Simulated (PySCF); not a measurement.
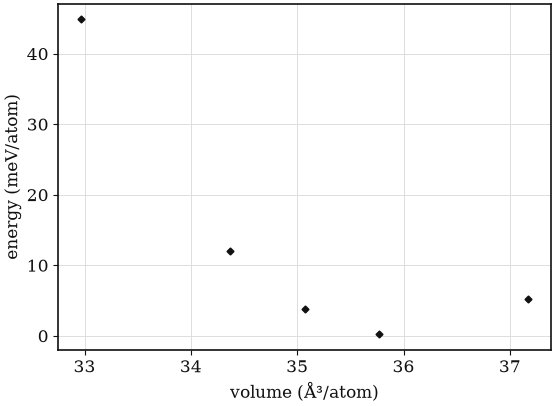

The figure shows the energy against volume for Bi, space group R-3m (No. 166).

Cell as given: a = 4.729 Å, b = 4.729 Å, c = 4.729 Å, α = 57.30°, β = 57.30°, γ = 57.30°; 2 atoms.

Method: periodic DFT in Gaussian orbitals, no spin polarisation; energies at scaled volumes of the given cell, shape and fractions fixed, counted from the fit's minimum, third-order Birch-Murnaghan fit (PySCF 2.14.0). Level: PBEsol.

- k mesh: 5×5×5
- occupations: Fermi–Dirac
- smearing width: 0.05 eV
- potentials: DZVP MOLOPT SR/GTH PBE
- density cutoff: 50 Ha
- program settings: basis Bi DZVP-MOLOPT-SR-GTH-q5

The points at volume 33.67 Å³/atom and 36.47 Å³/atom are left out of the plot. What values does the calculation give there?

```csv
volume (Å³/atom),energy (meV/atom)
33.67,25.56
36.47,0.85
```

Note: coarse k mesh; spin-orbit coupling left out, heavy elements; shape and atomic fractions are frozen while scaling, which makes layered, chain and framework solids too stiff.

Cost: a run of the PySCF calculation behind this (2 atoms in its input) took 13 min of wall time on 4 threads of AMD EPYC (Zen 3). The host was shared with other jobs, which can slow a run.
